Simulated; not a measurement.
**Single-point calculation, with input and output: TaN**

TaN (P-6m2, 2 atoms in the cell), computed with DFT PBE, spin-orbit coupling, plane waves, PAW; levels and slopes on a dense k mesh at the converged density.

The structure derives from an entry of the Crystallography Open Database. Figures and captions count atoms from 1; the log counts them from 0 in places.

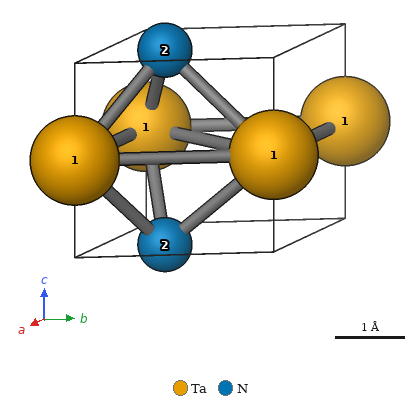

**Figure 1.** The structure (ball-and-stick view of the cell of the calculation, seen slightly off an axis; atoms are numbered from 1 in the order of the input). Near neighbours in the crystal (not all of them lie inside the picture): Ta has 6 N at 2.23 Å and 8 Ta at 2.88 to 2.94 Å; N has 6 Ta at 2.23 Å.

### Results in brief

| quantity | value |
| --- | --- |
| outcome | converged |
| space group (tolerance 0.01 Å) | P-6m2 (187) |
| electrons treated | 18 |
| free energy | −10341.0799 eV |
| Fermi energy | 20.392 eV |
| net moment of the cell | 0.00 μB |
| integrated absolute moment | 0.00 μB |
| pressure | 4.31 GPa |
| largest force (length of the vector) | under 0.001 eV/Å |
| hardware | 1 thread of Arm Neoverse V2, 24 GiB of memory available, shared host |
| wall time | 1.8 min |
| peak memory | 0.62 GiB |

### The input
```yaml
crystal:
  lattice:
    - [2.938, 0.0, 0.0]
    - [-1.469, 2.54438264, 0.0]
    - [0.0, 0.0, 2.883]
  atoms:
    - { symbol: Ta, position: [0.0, 0.0, 0.5] }
    - { symbol: "N", position: [0.66666667, 0.33333333, 0.0] }
basis:
  ecutwfc: 420
kpoints:
  mp_grid: { grid: [18, 18, 14] }
hamiltonian:
  xc: pbe
scf:
  occupations: { method: gaussian, width: 0.05 }
output:
  forces: true
  eigenvalues: true
  eigenstates:
    nscf_kmesh: { grid: [24, 24, 20] }
    top_band: c12
    de_dk: true
    localisation: true
  stress: true
checkpoint:
  write: ck
  compress: false
  write_wavefunctions: false
  write_every: 100000
magnetization:
  noncollinear: true
  spin_orbit: true
```

Launch command:
```bash
dft run input.yaml --threads 1 --pin off --max-ram 3072MiB --backend cpu --events-out ev --progress --plain --runs-dir out
```

### The program's output
```
Engine: dft, aarch64-unknown-linux-gnu
Pseudopotentials: kind: paw_fr
Pseudopotential: Ta, paw_fr, valence charge 13, recommended cutoff 420 eV (normal), Ta.paw#standard-fr
Pseudopotential: N, paw_fr, valence charge 5, recommended cutoff 420 eV (normal), N.paw#standard-fr
Functional definition: PBE
  parameter kappa = 0.804
  parameter beta = 0.06672455060314922
  exchange = pbe_x(kappa = kappa, mu = beta*pi^2/3)
  correlation = pbe_c(beta = beta)
non-collinear run that drives no moment, with spin-orbit: no starting moment large enough to seed its density (crystal.atoms[].spin), no starting occupations that ask for one, no magnetisation constraint and no magnetic field, so the semilocal B_xc is pinned to zero
Crystal: 2 atoms, lattice volume = 21.552 Å³
Basis set: ecut = 420 eV, 405 PW (Γ), exchange–correlation on 40×40×40 points (8 copies of the dense FFT grid, shifted against one another)
Bands: 26, of which v1, the nominal top of the filled ones, is band 18 counted from 1 (17 counted from 0)
Symmetry: 12 space group operations + 12 with time reversal
Magnetic group: BNS 187.210 (UNI 1440), of the structure as read, at distance tolerance 2.8e-5 Å
k-points: 296 of 4536 (time reversal used)
Projection manifold: j_resolved (fully-relativistic pseudo-atomic orbitals)
Non-local potential: Ta, projectors of the file, l = 0: 3, l = 1: 4, l = 2: 4, l = 3: 2
Non-local potential: N, projectors of the file, l = 0: 2, l = 1: 4, l = 2: 2
PAW form: soft (Blöchl's): semilocal exchange-correlation on the pseudo side does not see the compensation charge
PAW one-centre angular grid: Ta, 590 points (default); XC on 64 Gauss nodes
PAW one-centre angular grid: N, 110 points (default); XC on 64 Gauss nodes
Initial density: superposition of atomic densities (chi_scale 0.1, normalization cell, long waves kept (reshape's long-wave potential 0.00 eV rms))
Initial wavefunctions: pseudopotential atomic-orbital guess
Functional: x = pbe(κ = 0.804, μ = 0.2195149727645171), c = pbe(β = 0.06672455060314922)
SCF iter   1: F=—  HF=-10341.071090 eV  |F-HF|=—  |Δ(HF+E_count)|=         —  Δρ=5.07e-2  dr2=3.49e-1  dr2_m=0.00e0 (ungated)  ethr=3.10e-3  |M|=0.00e0 ∫|m|=0.00e0 μB  |m|>n=0.0e0 m-floor=0.0e0 τ_xc=0.0e0  β_m=0.30  ⟨swp⟩=6.4  Hψ=40130  notcnv=0  defer=9
preconditioner: auto → none  [insulator: Δε(μ)=0.228 eV  Ē_g=11.228 eV  σ=0.050 eV  W_gap=0.69  n_scr=8 (ndim 8)  ℏωp=25.3 eV  f_vac=0.000  D(μ)=0.07/eV (n_scr^D=0)  ε∞_Penn≈6.1]
SCF iter   2: F=—  HF=-10341.054205 eV  |F-HF|=—  |Δ(HF+E_count)|=   1.69e-2  Δρ=3.45e-2  dr2=1.15e-1  dr2_m=0.00e0 (ungated)  ethr=1.94e-3  |M|=0.00e0 ∫|m|=0.00e0 μB  |m|>n=0.0e0 m-floor=0.0e0 τ_xc=0.0e0  β_m=0.45  ⟨swp⟩=2.0  Hψ=11475  notcnv=0  defer=853
SCF iter   3: F=—  HF=-10341.081508 eV  |F-HF|=—  |Δ(HF+E_count)|=   2.73e-2  Δρ=1.59e-2  dr2=4.38e-2  dr2_m=0.00e0 (ungated)  ethr=6.38e-4  |M|=0.00e0 ∫|m|=0.00e0 μB  |m|>n=0.0e0 m-floor=0.0e0 τ_xc=0.0e0  β_m=0.44  ⟨swp⟩=2.0  Hψ=10430  notcnv=0  defer=857
SCF iter   4: F=—  HF=-10341.079935 eV  |F-HF|=—  |Δ(HF+E_count)|=   1.57e-3  Δρ=2.18e-3  dr2=7.09e-4  dr2_m=0.00e0 (ungated)  ethr=2.43e-4  |M|=0.00e0 ∫|m|=0.00e0 μB  |m|>n=0.0e0 m-floor=0.0e0 τ_xc=0.0e0  β_m=0.57  ⟨swp⟩=2.4  Hψ=12429  notcnv=0  defer=857
SCF iter   5: F=—  HF=-10341.079881 eV  |F-HF|=—  |Δ(HF+E_count)|=   5.43e-5  Δρ=2.11e-4  dr2=3.02e-6  dr2_m=0.00e0 (ungated)  ethr=3.94e-6  |M|=0.00e0 ∫|m|=0.00e0 μB  |m|>n=0.0e0 m-floor=0.0e0 τ_xc=0.0e0  β_m=0.62  ⟨swp⟩=2.4  Hψ=12233  notcnv=0  defer=857
SCF iter   6: F=—  HF=-10341.079883 eV  |F-HF|=—  |Δ(HF+E_count)|=   2.02e-6  Δρ=7.89e-5  dr2=2.97e-7  dr2_m=0.00e0 (ungated)  ethr=1.68e-8  |M|=0.00e0 ∫|m|=0.00e0 μB  |m|>n=0.0e0 m-floor=0.0e0 τ_xc=0.0e0  β_m=0.77  ⟨swp⟩=2.6  Hψ=11997  notcnv=0  defer=857
SCF iter   7: F=—  HF=-10341.079883 eV  |F-HF|=—  |Δ(HF+E_count)|=   1.92e-7  Δρ=4.49e-6  dr2=2.26e-9  dr2_m=0.00e0 (ungated)  ethr=1.65e-9  |M|=0.00e0 ∫|m|=0.00e0 μB  |m|>n=0.0e0 m-floor=0.0e0 τ_xc=0.0e0  β_m=0.75  ⟨swp⟩=2.3  Hψ=10122  notcnv=0  defer=857
SCF iter   8: F=—  HF=-10341.079883 eV  |F-HF|=—  |Δ(HF+E_count)|=  8.02e-10  Δρ=1.10e-6  dr2=7.51e-11  dr2_m=0.00e0 (ungated)  ethr=1.25e-11  |M|=0.00e0 ∫|m|=0.00e0 μB  |m|>n=0.0e0 m-floor=0.0e0 τ_xc=0.0e0  β_m=0.85  ⟨swp⟩=2.1  Hψ=11183  notcnv=0  defer=857
SCF iter   9: F=-10341.079883 eV  HF=-10341.079883 eV  |F-HF|=5.46e-12  |Δ(HF+E_count)|=  3.09e-11  Δρ=1.71e-7  dr2=3.46e-12  dr2_m=0.00e0 (ungated)  ethr=1.00e-12  |M|=0.00e0 ∫|m|=0.00e0 μB  |m|>n=0.0e0 m-floor=0.0e0 τ_xc=0.0e0  ⟨swp⟩=10.4  Hψ=37072  notcnv=0
SCF 1 converged in 9 iterations: F = -10341.079883 eV  dr2 = 3.46e-12
  greatest PAW one-centre occupation: 0.999 electrons in one spin orbital (limit 2), on the Ta atom at site 0 (counted from 0), in its partial waves of l = 0
```

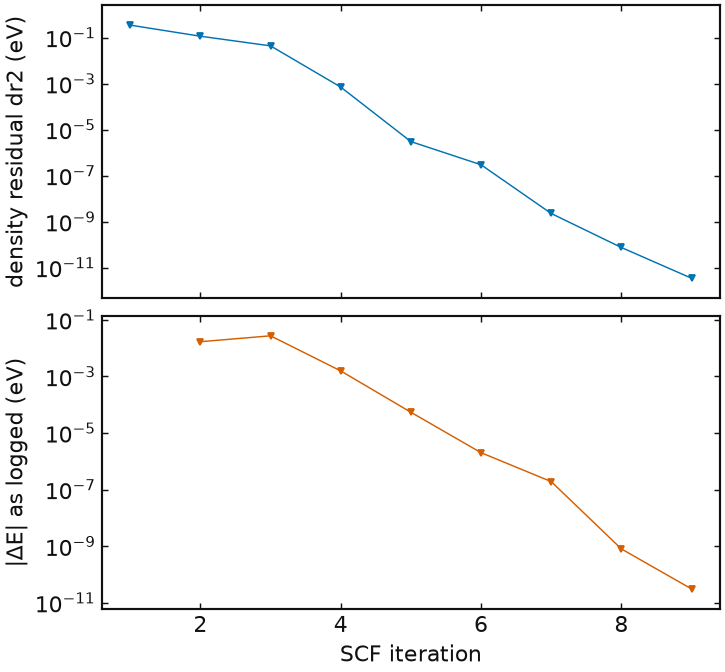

**Figure 2.** Convergence of the self-consistent field: density residual dr2 and size of the energy change against the SCF iteration. The residual falls at every step.

```
NSCF: frozen V_eff on 671 k-points
SCF converged after 9 iterations
Magnetization: |M| = 0.0000 μB,  M = (+0.0000, +0.0000, +0.0000) μB
Absolute magnetization: 0.0000 μB (∫|m|)
  site 0: m = (+0.0000, +0.0000, +0.0000) μB, |m| = 0.0000 μB  (R = 0.92 Å)
  site 1: m = (+0.0000, +0.0000, +0.0000) μB, |m| = 0.0000 μB  (R = 0.92 Å)
Free energy (F): -10341.079883 eV
Harris-Foulkes:  -10341.079883 eV  (|F-HF|=5.46e-12)
Internal energy: -10341.079793 eV  (E = F + TS)
E sigma→0 (E₀):  -10341.079838 eV
Entropy (-TS):   -0.000090 eV (-0.045 meV/atom)
Fermi energy:    20.391546 eV
--- Per-component energies (eV) ---
  E_band       = -54.615838
  E_kinetic    = 499.656156
  E_local      = -603.253472  (includes V_loc(G=0)·N_el)
  E_nonlocal   = 56.425894
  E_hartree    = 203.614553
  E_xc         = -279.788053
  E_vxc        = -282.364782  (∫ρ·V_xc dr)
  E_paw        = -8543.711947  (= ΣΔE_a)
  E_vpaw       = -132.308980  (= ΣTr[D̂ρ^β])
  E_aug_tail   = 0.000197  (compensation charges beyond the density's cutoff)
  E_ewald      = -1674.023122
  E_smearing   = -0.000090  (= −TS)
  E_closure    = 0.000000  (closes the sum)
  Σ components = -10341.079883   (vs F -10341.079883, Δ=0.00e0)
--- Forces (eV/Å), atoms counted from 1 ---
  atom   1  Ta     0.00000000    -0.00000000     0.00000000
  atom   2  N      0.00000000    -0.00000000     0.00000000
  max |Σ_I F_I| component: 2.31e-16 eV/Å
--- Stress (GPa, compression-positive) ---
        3.989295      -0.000000      -0.000000
        0.000000       3.989295      -0.000000
       -0.000000      -0.000000       4.957127
  P = ⅓ Tr σ = 4.3119 GPa (43.119 kbar)
--- Band table (eV; the first three rows and the last of 296) ---
  k-point 0: bands = ["-48.0585", "-48.0585", "-20.7298", "-20.7298", "-11.9888", "-11.9888", "-11.7918", "-11.7918", "2.4818", "2.4818", "15.6137", "15.6137", "15.7203", "15.7203", "16.0442", "16.0442", "17.2903", "17.2903", "22.4421", "22.4421", "23.5947", "23.5947", "23.9855", "23.9855", "24.1165", "24.1165"]
  k-point 1: bands = ["-48.0559", "-48.0559", "-20.7380", "-20.7380", "-12.0293", "-12.0293", "-11.7868", "-11.7868", "2.5886", "2.5886", "15.6105", "15.6105", "15.6407", "15.6747", "15.7727", "15.7727", "17.6446", "17.6446", "22.6300", "22.6300", "22.8328", "23.1571", "23.1571", "23.2946", "24.6585", "24.7718"]
  k-point 2: bands = ["-48.0488", "-48.0488", "-20.7612", "-20.7612", "-12.1397", "-12.1397", "-11.7729", "-11.7729", "2.8940", "2.8940", "14.7603", "14.7603", "15.7487", "15.8175", "15.8782", "15.8782", "18.3783", "18.3783", "21.9206", "22.2612", "22.2612", "22.4104", "23.1294", "23.1294", "24.9512", "25.1356"]
  k-point 295: bands = ["-47.9230", "-47.9230", "-21.1074", "-21.0867", "-12.7444", "-12.7129", "-12.5470", "-12.4535", "4.4907", "4.5052", "11.9986", "12.0547", "13.3816", "13.8922", "16.2615", "16.3625", "19.8249", "19.9006", "24.3939", "24.8902", "25.2708", "25.4948", "26.6258", "27.2887", "27.7471", "27.9603"]
--- Fermi surface from the table of eigenstates, both spin states counted (twice the sheets' area in a run without spin) ---
  How far the three rows differ hints at the mesh's error and does not bound it.
  reading                E - E_F (eV)   area (Å⁻²)  resistivity times mean free path along x, y, z (Ω·m²), under one mean free path over the surface
  by tetrahedra                0.0265        0.475  4.7132e-14  4.7132e-14  2.3745e-13
  by the states' slopes        0.0183        1.110  2.2227e-14  2.2227e-14  5.2921e-14
  on every second point  not read: on its mesh, or on one of the eight of every second point, the electrons fill whole bands (an insulator's do; a metal wants a denser output.eigenstates.nscf_kmesh)
  Much of the surface is in small pockets or band crossings between mesh points, so any row can be far off (take a denser output.eigenstates.nscf_kmesh).
```
